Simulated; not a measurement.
# BSiF (quintet): one geometry, many settings

Aim: run BSiF (quintet) at one geometry under a spread of methods and options, and see what each costs and gives.

Program: an electronic-structure code, Gaussian basis. Level of theory: the settings change from run to run. These are calculated values, not measurements.

32 further runs of the same task are left out: 2 for a known fault of the program, 12 that didn't finish, 18 set aside as unsound or not needed. Runs told in other sessions of the task aren't counted.

**1. What is computed**

The geometry is a PBE0/def2-TZVP stationary point (not a proven minimum) of the parent state, kept for this charge and spin.

3 atoms, charge 0, spin multiplicity 5.

Atoms are counted from 1 here; the program's logs count them from 0.

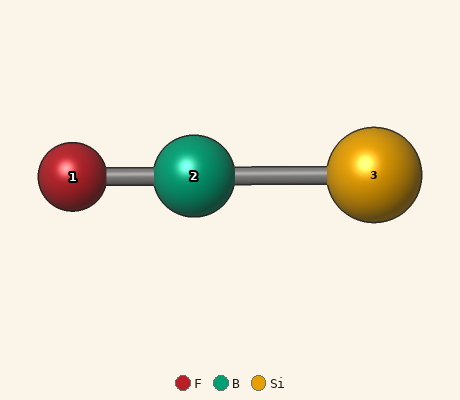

The geometry (fluorine red, boron teal, silicon amber); atoms are numbered from 1 in the order of the file.

**2. CCSD on ROHF/STO-3G**

File in.yaml:

```yaml
crystal:
  periodic: [false, false, false]
  atoms:
    - {symbol: F, position_ang: [0.000000, 0.000000, 1.485424]}
    - {symbol: B, position_ang: [0.000000, 0.000000, 0.205103]}
    - {symbol: Si, position_ang: [0.000000, 0.000000, -1.690526]}
basis:
  gaussian: {orbitals: STO-3G, fitting: {mean_field: def2-universal-jkfit}}
magnetization: {spin_polarized: false, initial_magnetization: 4}
correlation: {method: ccsd, electrons: valence}
output: {forces: true}
```

The run is started by

```sh
dft run in.yaml --threads 1 --pin off --events-out ev --progress --plain --max-ram 2393MiB
```

The log of the run:

```text
Functional definition: HF
  name "HF"
  cite "Fock, Z. Phys. 61, 126 (1930) doi:10.1007/BF01340294"
  parent pbe
  exchange = exact_x
  correlation = 0
280 factors; integrals over basis functions are off by at most 7.5e-3 eV
mean field evaluation 1: about -11094.9398 eV, gradient 1.3e1 eV
mean field evaluation 2: about -11096.0983 eV, gradient 3.5e0 eV
mean field evaluation 4: about -11096.2866 eV, gradient 6.2e-1 eV
mean field evaluation 8: about -11094.9394 eV, gradient 1.3e1 eV
mean field evaluation 16: about -11096.3030 eV, gradient 4.0e-5 eV
mean field evaluation 32: about -11096.3012 eV, gradient 2.1e-1 eV
mean field -11096.30300690 eV, -407.7816141592 hartree, gradient 2.4e-6 eV, S^2 6.000000; 2 other end points of the search recorded, 0 dependent functions left out
7 core orbitals not correlated: weight in the atoms' cores, before any rotation towards them, 1.000 or more for the frozen orbitals, at most 0.000 for the correlated occupied ones
reference -11096.30300690 eV, -407.7816141592 hartree; 9, 5 occupied and 3, 7 virtual orbitals, 280 factors
second order -1.46764819 eV of doubles, -0.03717807 eV of singles
cycle   1  -1.71284687 eV  change   -2.1e-1 eV  update   7.9e-2
cycle   2  -1.90823278 eV  change   -2.0e-1 eV  update   3.2e-2
cycle   3  -1.98729915 eV  change   -7.9e-2 eV  update   1.8e-2
cycle   4  -1.99555005 eV  change   -8.3e-3 eV  update   6.2e-3
cycle   5  -1.99797897 eV  change   -2.4e-3 eV  update   2.0e-3
cycle   6  -1.99898354 eV  change   -1.0e-3 eV  update   9.5e-4
cycle   7  -1.99838646 eV  change    6.0e-4 eV  update   3.1e-4
cycle   8  -1.99840077 eV  change   -1.4e-5 eV  update   1.2e-4
cycle   9  -1.99850597 eV  change   -1.1e-4 eV  update   4.7e-5
cycle  10  -1.99847432 eV  change    3.2e-5 eV  update   1.6e-5
cycle  11  -1.99846910 eV  change    5.2e-6 eV  update   6.5e-6
cycle  12  -1.99846612 eV  change    3.0e-6 eV  update   2.4e-6
cycle  13  -1.99846737 eV  change   -1.3e-6 eV  update   9.3e-7
the calculation of the forces begins
Total energy: -11098.30147427 eV, -407.8550564806 hartree
Atom 0 at     0.000000     0.000000     1.485424 Å, force     0.000000    -0.000000     3.087649 eV/Å
Atom 1 at     0.000000     0.000000     0.205103 Å, force    -0.000000     0.000000    -2.067287 eV/Å
Atom 2 at     0.000000     0.000000    -1.690526 Å, force     0.000000    -0.000000    -1.020362 eV/Å
Dipole moment:    -0.000000    -0.000000    -0.353612 e Å
```

Run time: 0.76 s. Hardware: 1 thread of Arm Neoverse N1, shared host.

From the report: correlation -1.9985 eV; T1 0.022; largest double amplitude 0.08.

**3. HF (ROHF)/STO-3G**

Changes to in.yaml since step 2:

```diff
@@ -9,3 +9,4 @@
 magnetization: {spin_polarized: false, initial_magnetization: 4}
-correlation: {method: ccsd, electrons: valence}
-output: {forces: true}
+hamiltonian: {xc: hf}
+scf: {lower_state_search: full}
+output: {orbitals: {seedname: orbitals}}
```

The command is unchanged.

The log of the run:

```text
Functional definition: HF
  name "HF"
  cite "Fock, Z. Phys. 61, 126 (1930) doi:10.1007/BF01340294"
  parent pbe
  exchange = exact_x
  correlation = 0
280 factors; integrals over basis functions are off by at most 7.5e-3 eV
mean field evaluation 1: about -11094.9398 eV, gradient 1.3e1 eV
mean field evaluation 2: about -11096.0983 eV, gradient 3.5e0 eV
mean field evaluation 4: about -11096.2866 eV, gradient 6.2e-1 eV
mean field evaluation 8: about -11032.1465 eV, gradient 1.1e2 eV
mean field evaluation 16: about -11003.3070 eV, gradient 1.2e2 eV
mean field evaluation 32: about -11010.5921 eV, gradient 1.2e2 eV
mean field evaluation 64: about -11026.3224 eV, gradient 4.0e1 eV
mean field evaluation 96: about -11096.3030 eV, gradient 1.8e-5 eV
mean field evaluation 128: about -11090.6556 eV, gradient 1.0e1 eV
mean field -11096.30300690 eV, -407.7816141592 hartree, gradient 9.6e-6 eV, S^2 6.000000; 5 other end points of the search recorded, 0 dependent functions left out
reference -11096.30300690 eV, -407.7816141592 hartree; 16, 12 occupied and 3, 7 virtual orbitals, 280 factors
Total energy: -11096.30300690 eV, -407.7816141592 hartree
```

It took 0.67 s on 1 thread of Arm Neoverse N1, shared host.

**4. NEVPT2(8,6)/6-31G**

File in.yaml:

```yaml
crystal:
  periodic: [false, false, false]
  atoms:
    - {symbol: F, position_ang: [0.000000, 0.000000, 1.485424]}
    - {symbol: B, position_ang: [0.000000, 0.000000, 0.205103]}
    - {symbol: Si, position_ang: [0.000000, 0.000000, -1.690526]}
basis:
  gaussian: {orbitals: 6-31G}
magnetization: {spin_polarized: false, initial_magnetization: 4}
correlation: {method: sc_nevpt2, electrons: valence, active_space: {window: {electrons: 8, orbitals: 6}}}
```

Same command.

The log of the run:

```text
Functional definition: HF
  name "HF"
  cite "Fock, Z. Phys. 61, 126 (1930) doi:10.1007/BF01340294"
  parent pbe
  exchange = exact_x
  correlation = 0
341 factors; integrals over basis functions are off by at most 1.2e-4 eV
mean field evaluation 1: about -11230.9030 eV, gradient 2.0e1 eV
mean field evaluation 2: about -11231.0779 eV, gradient 2.0e1 eV
mean field evaluation 4: about -11232.9852 eV, gradient 2.4e0 eV
mean field evaluation 8: about -11233.0770 eV, gradient 2.8e-1 eV
mean field evaluation 16: about -11232.1956 eV, gradient 6.6e0 eV
mean field -11233.07990667 eV, -412.8080725152 hartree, gradient 2.8e-6 eV, S^2 6.000000; 2 other end points of the search recorded, 0 dependent functions left out
reference -11233.07990667 eV, -412.8080725152 hartree; 16, 12 occupied and 15, 19 virtual orbitals, 341 factors
state -11233.08286443 eV, -412.8081812109 hartree
state -11233.08286443 eV, -412.8081812109 hartree; corrected -11237.64073063 eV, -412.9756797041 hartree
WARN: 2 active orbitals are nearly empty or full. The corrections depend on them more than the energy does, and are more stable in an active space without them
Total energy: -11237.64073063 eV, -412.9756797041 hartree
```

Run time: 2.5 s. Hardware: 1 thread of Arm Neoverse N1, shared host.

From the report: 6 determinants; active occupations 2.00, 2.00, 1.00, 1.00, 1.00, 1.00. The report marks this result as in doubt.

**5. CASSCF(6,7)/cc-pVDZ**

Changes to in.yaml since step 4:

```diff
@@ -7,4 +7,4 @@
 basis:
-  gaussian: {orbitals: 6-31G}
+  gaussian: {orbitals: cc-pVDZ}
 magnetization: {spin_polarized: false, initial_magnetization: 4}
-correlation: {method: sc_nevpt2, electrons: valence, active_space: {window: {electrons: 8, orbitals: 6}}}
+correlation: {active_space: {window: {electrons: 6, orbitals: 7}}}
```

The command is unchanged.

The log of the run:

```text
Functional definition: HF
  name "HF"
  cite "Fock, Z. Phys. 61, 126 (1930) doi:10.1007/BF01340294"
  parent pbe
  exchange = exact_x
  correlation = 0
445 factors; integrals over basis functions are off by at most 1.1e-3 eV
mean field evaluation 1: about -11233.1293 eV, gradient 2.0e1 eV
mean field evaluation 2: about -11233.2339 eV, gradient 2.0e1 eV
mean field evaluation 4: about -11235.1566 eV, gradient 2.5e0 eV
mean field evaluation 8: about -11235.2559 eV, gradient 4.3e-1 eV
mean field evaluation 16: about -11235.2646 eV, gradient 3.1e-6 eV
mean field evaluation 32: about -11235.2499 eV, gradient 1.7e-1 eV
mean field -11235.26461950 eV, -412.8883592307 hartree, gradient 3.1e-6 eV, S^2 6.000000; 2 other end points of the search recorded, 0 dependent functions left out
reference -11235.26461950 eV, -412.8883592307 hartree; 16, 12 occupied and 30, 34 virtual orbitals, 445 factors
state -11236.00590902 eV, -412.9156011180 hartree
Total energy: -11236.00590902 eV, -412.9156011180 hartree
```

Run time: 2.5 s. Hardware: 1 thread of Arm Neoverse N1, shared host.

From the report: 147 determinants; active occupations 1.96, 1.00, 1.00, 1.00, 0.99, 0.02, 0.02.

**6. BCCD(T) on UHF/cc-pVDZ**

Changes to in.yaml since step 5:

```diff
@@ -8,3 +8,4 @@
   gaussian: {orbitals: cc-pVDZ}
-magnetization: {spin_polarized: false, initial_magnetization: 4}
-correlation: {active_space: {window: {electrons: 6, orbitals: 7}}}
+magnetization: {spin_polarized: true, initial_magnetization: 4}
+hamiltonian: {pseudopotentials: {relativity: scalar}}
+correlation: {method: bccd_t, electrons: valence}
```

The command is unchanged.

The log of the run:

```text
Functional definition: HF
  name "HF"
  cite "Fock, Z. Phys. 61, 126 (1930) doi:10.1007/BF01340294"
  parent pbe
  exchange = exact_x
  correlation = 0
445 factors; integrals over basis functions are off by at most 1.1e-3 eV
mean field evaluation 1: about -11250.0961 eV, gradient 1.4e1 eV
mean field evaluation 2: about -11250.2321 eV, gradient 1.4e1 eV
mean field evaluation 4: about -11252.2937 eV, gradient 3.6e0 eV
mean field evaluation 8: about -11252.4955 eV, gradient 7.7e-1 eV
mean field evaluation 16: about -11252.5145 eV, gradient 6.3e-6 eV
mean field evaluation 32: about -11252.5145 eV, gradient 3.4e-4 eV
mean field evaluation 64: about -11250.1843 eV, gradient 3.9e-1 eV
mean field evaluation 96: about -11252.2949 eV, gradient 3.6e0 eV
mean field evaluation 128: about -11250.1964 eV, gradient 4.9e-4 eV
mean field -11252.51453414 eV, -413.5222819015 hartree, gradient 6.3e-6 eV, S^2 6.012957; 3 other end points of the search recorded, 0 dependent functions left out
determinant -11252.51453414 eV, -413.5222819015 hartree, with singles and doubles -11260.80310342 eV, -413.8268812041 hartree
determinant -11250.19639746 eV, -413.4370919497 hartree, with singles and doubles -11258.94023963 eV, -413.7584222225 hartree
7 core orbitals not correlated: weight in the atoms' cores, before any rotation towards them, 1.000 or more for the frozen orbitals, at most 0.000 for the correlated occupied ones
reference -11252.51453414 eV, -413.5222819015 hartree; 9, 5 occupied and 30, 34 virtual orbitals, 445 factors
second order -7.67303625 eV of doubles, -0.00000000 eV of singles
cycle   1  -8.26512916 eV  change    2.3e-2 eV  update   1.2e-2
cycle   2  -8.26279976 eV  change    2.3e-3 eV  update   4.4e-3
cycle   3  -8.26362023 eV  change   -8.2e-4 eV  update   2.8e-3
cycle   4  -8.26174468 eV  change    1.9e-3 eV  update   1.4e-3
cycle   5  -8.26317160 eV  change   -1.4e-3 eV  update   6.4e-4
cycle   6  -8.26330320 eV  change   -1.3e-4 eV  update   2.2e-4
cycle   7  -8.26321754 eV  change    8.6e-5 eV  update   7.6e-5
cycle   8  -8.26322203 eV  change   -4.5e-6 eV  update   2.8e-5
cycle   9  -8.26322510 eV  change   -3.1e-6 eV  update   9.8e-6
perturbative correction -0.23485638 eV, -0.0086308126 hartree
Total energy: -11261.01261562 eV, -413.8345806355 hartree
Relativity: scalar
```

Run time: 4.9 s. Hardware: 1 thread of Arm Neoverse N1, shared host.

From the report: ⟨S²⟩ of the determinant 6.013 (pure quintet: 6.00); correlation -8.4981 eV; largest double amplitude 0.07.

**7. HF (ROHF)/def2-SVP**

File in.yaml:

```yaml
crystal:
  periodic: [false, false, false]
  atoms:
    - {symbol: F, position_ang: [0.000000, 0.000000, 1.485424]}
    - {symbol: B, position_ang: [0.000000, 0.000000, 0.205103]}
    - {symbol: Si, position_ang: [0.000000, 0.000000, -1.690526]}
basis:
  gaussian: {orbitals: def2-SVP}
magnetization: {spin_polarized: false, initial_magnetization: 4}
hamiltonian: {xc: hf}
output: {orbitals: {seedname: orbitals}}
```

The command is unchanged.

The log of the run:

```text
Functional definition: HF
  name "HF"
  cite "Fock, Z. Phys. 61, 126 (1930) doi:10.1007/BF01340294"
  parent pbe
  exchange = exact_x
  correlation = 0
438 factors; integrals over basis functions are off by at most 7.6e-4 eV
mean field evaluation 1: about -11227.7884 eV, gradient 2.1e1 eV
mean field evaluation 2: about -11227.8245 eV, gradient 2.1e1 eV
mean field evaluation 4: about -11229.7477 eV, gradient 2.4e0 eV
mean field evaluation 8: about -11229.8402 eV, gradient 4.1e-1 eV
mean field evaluation 16: about -11228.8070 eV, gradient 7.3e0 eV
mean field -11229.84759841 eV, -412.6892873775 hartree, gradient 3.2e-5 eV, S^2 6.000000; 0 other end points of the search recorded, 0 dependent functions left out
reference -11229.84759841 eV, -412.6892873775 hartree; 16, 12 occupied and 30, 34 virtual orbitals, 438 factors
Total energy: -11229.84759841 eV, -412.6892873775 hartree
```

Wall time 0.61 s (1 thread of Arm Neoverse N1, shared host).

**8. NEVPT2(4,7)/cc-pVDZ**

Changes to in.yaml since step 7:

```diff
@@ -7,5 +7,4 @@
 basis:
-  gaussian: {orbitals: def2-SVP}
+  gaussian: {orbitals: cc-pVDZ}
 magnetization: {spin_polarized: false, initial_magnetization: 4}
-hamiltonian: {xc: hf}
-output: {orbitals: {seedname: orbitals}}
+correlation: {method: sc_nevpt2, electrons: outside_noble_gas, active_space: {window: {electrons: 4, orbitals: 7}}}
```

The command is unchanged.

The log of the run:

```text
Functional definition: HF
  name "HF"
  cite "Fock, Z. Phys. 61, 126 (1930) doi:10.1007/BF01340294"
  parent pbe
  exchange = exact_x
  correlation = 0
445 factors; integrals over basis functions are off by at most 1.1e-3 eV
mean field evaluation 1: about -11233.1293 eV, gradient 2.0e1 eV
mean field evaluation 2: about -11233.2339 eV, gradient 2.0e1 eV
mean field evaluation 4: about -11235.1566 eV, gradient 2.5e0 eV
mean field evaluation 8: about -11235.2559 eV, gradient 4.3e-1 eV
mean field evaluation 16: about -11235.2646 eV, gradient 3.1e-6 eV
mean field evaluation 32: about -11235.2499 eV, gradient 1.7e-1 eV
mean field -11235.26461950 eV, -412.8883592307 hartree, gradient 3.1e-6 eV, S^2 6.000000; 2 other end points of the search recorded, 0 dependent functions left out
reference -11235.26461950 eV, -412.8883592307 hartree; 16, 12 occupied and 30, 34 virtual orbitals, 445 factors
state -11235.48432618 eV, -412.8964333021 hartree
state -11235.48432618 eV, -412.8964333021 hartree; corrected -11243.08454655 eV, -413.1757362491 hartree
Total energy: -11243.08454655 eV, -413.1757362491 hartree
```

Wall time 4.2 s (1 thread of Arm Neoverse N1, shared host).

From the report: 12 determinants; active occupations 1.00, 1.00, 0.99, 0.99, 0.01, 0.01, 0.00.

**9. CASSCF(10,7)/cc-pVDZ**

File in.yaml:

```yaml
crystal:
  periodic: [false, false, false]
  atoms:
    - {symbol: F, position_ang: [0.000000, 0.000000, 1.485424]}
    - {symbol: B, position_ang: [0.000000, 0.000000, 0.205103]}
    - {symbol: Si, position_ang: [0.000000, 0.000000, -1.690526]}
basis:
  gaussian: {orbitals: cc-pVDZ, fitting: {mean_field: def2-universal-jkfit}}
magnetization: {spin_polarized: false, initial_magnetization: 4}
correlation: {active_space: {window: {electrons: 10, orbitals: 7}}}
```

The command is unchanged.

The log of the run:

```text
Functional definition: HF
  name "HF"
  cite "Fock, Z. Phys. 61, 126 (1930) doi:10.1007/BF01340294"
  parent pbe
  exchange = exact_x
  correlation = 0
280 factors; integrals over basis functions are off by at most 1.9e-1 eV
mean field evaluation 1: about -11233.2357 eV, gradient 2.0e1 eV
mean field evaluation 2: about -11234.8403 eV, gradient 1.2e1 eV
mean field evaluation 4: about -11235.2346 eV, gradient 8.0e-1 eV
mean field evaluation 8: about -11235.2629 eV, gradient 2.1e-6 eV
mean field evaluation 16: about -11235.2627 eV, gradient 1.8e-1 eV
mean field -11235.26293287 eV, -412.8882972484 hartree, gradient 2.1e-6 eV, S^2 6.000000; 2 other end points of the search recorded, 0 dependent functions left out
reference -11235.26293287 eV, -412.8882972484 hartree; 16, 12 occupied and 30, 34 virtual orbitals, 280 factors
state -11235.26631077 eV, -412.8884213839 hartree
Total energy: -11235.26631077 eV, -412.8884213839 hartree
```

Wall time 8.5 s (1 thread of Arm Neoverse N1, shared host).

From the report: 35 determinants; active occupations 2.00, 2.00, 2.00, 1.00, 1.00, 1.00, 1.00.

**10. BCCD(T)/6-31G***

File in.yaml:

```yaml
crystal:
  periodic: [false, false, false]
  atoms:
    - {symbol: F, position_ang: [0.000000, 0.000000, 1.485424]}
    - {symbol: B, position_ang: [0.000000, 0.000000, 0.205103]}
    - {symbol: Si, position_ang: [0.000000, 0.000000, -1.690526]}
basis:
  gaussian: {orbitals: "6-31G*", fitting: {mean_field: def2-universal-jkfit}}
magnetization: {spin_polarized: false, initial_magnetization: 4}
hamiltonian: {xc: {name: B3LYP}}
correlation: {method: bccd_t, electrons: outside_noble_gas}
output: {forces: true}
```

Launched as before.

The log of the run:

```text
Functional definition: B3LYP
  name "B3LYP"
  cite "Stephens, Devlin, Chabalowski & Frisch, J. Phys. Chem. 98, 11623 (1994) doi:10.1021/j100096a001"
  cite "Becke, Phys. Rev. A 38, 3098 (1988) doi:10.1103/PhysRevA.38.3098"
  cite "Lee, Yang & Parr, Phys. Rev. B 37, 785 (1988) doi:10.1103/PhysRevB.37.785"
  cite "Vosko, Wilk & Nusair, Can. J. Phys. 58, 1200 (1980) doi:10.1139/p80-159"
  parameter a0 = 0.2
  parameter ax = 0.72
  parameter ac = 0.81
  exchange = (1 - a0 - ax)*slater_x + ax*b88_x + a0*exact_x
  correlation = (1 - ac)*vwn_rpa_c + ac*lyp_c
280 factors; integrals over basis functions are off by at most 7.3e-2 eV
mean field evaluation 1: about -11262.8686 eV, gradient 2.2e1 eV
mean field evaluation 2: about -11262.8691 eV, gradient 2.2e1 eV
mean field evaluation 4: about -11264.0444 eV, gradient 3.1e0 eV
mean field evaluation 8: about -11264.0744 eV, gradient 5.6e-2 eV
mean field evaluation 16: about -11264.0745 eV, gradient 4.8e-7 eV
mean field -11264.07447908 eV, -413.9471020421 hartree, gradient 5.3e-7 eV, S^2 6.000000; 1 other end points of the search recorded, 0 dependent functions left out
7 core orbitals not correlated: weight in the atoms' cores, before any rotation towards them, 1.000 or more for the frozen orbitals, at most 0.000 for the correlated occupied ones
reference -11233.99312085 eV, -412.8416325173 hartree; 9, 5 occupied and 33, 37 virtual orbitals, 280 factors
second order -7.66125362 eV of doubles, -0.38330795 eV of singles
cycle   1  -7.88376134 eV  change    1.5e-1 eV  update   9.1e-2
cycle   2  -8.12926499 eV  change   -2.5e-1 eV  update   4.0e-2
cycle   3  -8.19463183 eV  change   -6.5e-2 eV  update   1.2e-2
cycle   4  -8.19729655 eV  change   -2.7e-3 eV  update   3.8e-3
cycle   5  -8.19690482 eV  change    3.9e-4 eV  update   1.8e-3
cycle   6  -8.19660026 eV  change    3.0e-4 eV  update   7.6e-4
cycle   7  -8.19619035 eV  change    4.1e-4 eV  update   4.0e-4
cycle   8  -8.19606994 eV  change    1.2e-4 eV  update   2.0e-4
cycle   9  -8.19608647 eV  change   -1.7e-5 eV  update   7.6e-5
cycle  10  -8.19605496 eV  change    3.2e-5 eV  update   2.5e-5
cycle  11  -8.19604722 eV  change    7.7e-6 eV  update   1.0e-5
cycle  12  -8.19604798 eV  change   -7.6e-7 eV  update   3.9e-6
cycle  13  -8.19604647 eV  change    1.5e-6 eV  update   1.3e-6
perturbative correction -0.23355785 eV, -0.0085830926 hartree
the calculation of the forces begins
mean field evaluation 32: about -11233.9931 eV, gradient 1.8e1 eV
Total energy: -11242.42272517 eV, -413.1514147622 hartree
Atom 0 at     0.000000     0.000000     1.485424 Å, force     0.000000     0.000000     2.788877 eV/Å
Atom 1 at     0.000000     0.000000     0.205103 Å, force    -0.000000    -0.000000    -1.636314 eV/Å
Atom 2 at     0.000000     0.000000    -1.690526 Å, force     0.000000    -0.000000    -1.152563 eV/Å
Dipole moment:    -0.000000     0.000000    -0.252573 e Å
```

Run time: 14 s. Hardware: 1 thread of Arm Neoverse N1, shared host.

From the report: correlation -8.4296 eV; largest double amplitude 0.07.

**11. All runs side by side**

Where basis and cores are those of an earlier UCCSDT(Q)/cc-pVDZ run (-11243.9189 eV), and the records show the same count of frozen orbitals and kind of state, the miss against it is given; a blank cell means that this couldn't be shown. † marks a result that the program doubts.

```tsv
level	correlated	functions	energy (eV)	from UCCSDT(Q) (meV)	time
CCSD on ROHF/STO-3G	valence	19	-11098.3015		0.76 s
HF (ROHF)/STO-3G		19	-11096.3030		0.67 s
NEVPT2(8,6)/6-31G †	valence	31	-11237.6407		2.5 s
CASSCF(6,7)/cc-pVDZ		46	-11236.0059	7913.0	2.5 s
BCCD(T) on UHF/cc-pVDZ (relativity set)	valence	46	-11261.0126		4.9 s
HF (ROHF)/def2-SVP		46	-11229.8476		0.61 s
NEVPT2(4,7)/cc-pVDZ	outside noble gas	46	-11243.0845	834.3	4.2 s
CASSCF(10,7)/cc-pVDZ		46	-11235.2663	8652.6	8.5 s
BCCD(T)/6-31G* (on B3LYP orbitals)	outside noble gas	49	-11242.4227		14 s
```

**12. Results**

```
quantity                                     value
    runs                                         9
quickest                HF (ROHF)/def2-SVP, 0.61 s
 slowest  BCCD(T)/6-31G* (on B3LYP orbitals), 14 s
```

Total energies in different bases, with other cores or another treatment of relativity can't be set against each other. BCCD(T)/6-31G* (on B3LYP orbitals) took 23 times as long as HF (ROHF)/def2-SVP; the jobs differ in more than the method. Hartree-Fock, CASSCF and CASCI lack dynamic correlation by design.
